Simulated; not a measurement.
# Trilayer T-CdCl2 in a field along the normal: induced dipole (PBEsol)

A gate puts a field across trilayer T-CdCl2. How large is the induced dipole, and what happens to the gap?

All values are computed: unnamed code, PBEsol, plane waves, no spin–orbit coupling; sawtooth field with a dipole correction, atoms held at their zero-field places, cell area 12.84 Å². The field is the one in the vacuum. Energy changes count from the zero-field run.

| field (V/Å) | dipole (e·Å) | energy change (meV) | gap on the path (eV) |
| --- | --- | --- | --- |
| 0.05 | 0.041 | -1.0 | 3.52 |
| 0.1 | 0.083 | -4.1 | 3.46 |
| 0.2 | ? | ? | ? |
| 0.3 | 0.248 | -37.2 | 2.90 |
| 0.4 | 0.331 | -66.1 | 2.57 |

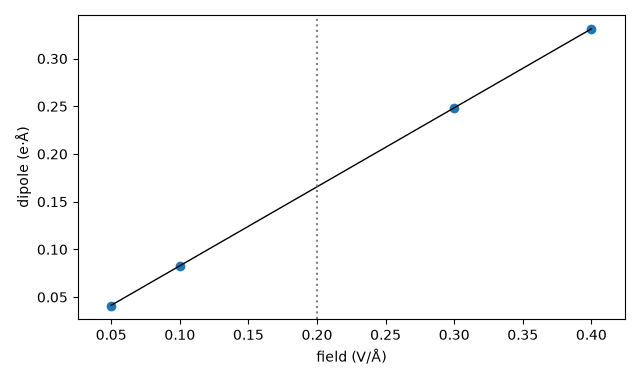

The shown rows (points), the fit (line) and the place of the withheld row (dotted).

**Fit.** A least-squares line through the shown values, as rounded, is dipole = 0.000 + 0.828 × field (V/Å); it misses them by 0.000 e·Å at most. The fit misses the rows by 0.000 e·Å on average, and their plain mean by 0.114 e·Å, so the fit does better. The slope is the electronic polarisability of the cell, α = 0.828 e·Å²/V. It also sets the energy, −αF²/2 for a sheet without a dipole of its own: -66.2 meV at 0.4 V/Å. From the weakest to the strongest field the gap on the path changes by -0.95 eV, since the field shifts the levels of one sheet against the other.

**The withheld row.** The prediction is 0.000 + 0.828 × (0.2) = 0.166 e·Å. The run gave dipole 0.165 e·Å, energy change -16.5 meV, gap on the path 3.20 eV. The miss in dipole is -0.001 e·Å, two units of the last digit or less. The mean of the shown rows would have missed by -0.011 e·Å.

Ions don't move, so the lattice part of the screening is missing; semilocal functionals overestimate polarisabilities somewhat.

Wall times in the study that this comes from, which may hold more runs than are used here (CdCl2, 9 atoms, cutoff 420 eV), all on 4 threads of Arm Neoverse V2, shared host:

| run | level | k-mesh | runs | wall time |
| --- | --- | --- | --- | --- |
| relaxation of atoms | PBEsol+D3(BJ) | 6×6×1 | 1 | 7.2 s |
| SCF, states at listed k-points and DOS | PBEsol | 12×12×1 | 1 | 19 s |
| SCF and bands | PBEsol | 12×12×1 | 5 | 41 to 45 s each |
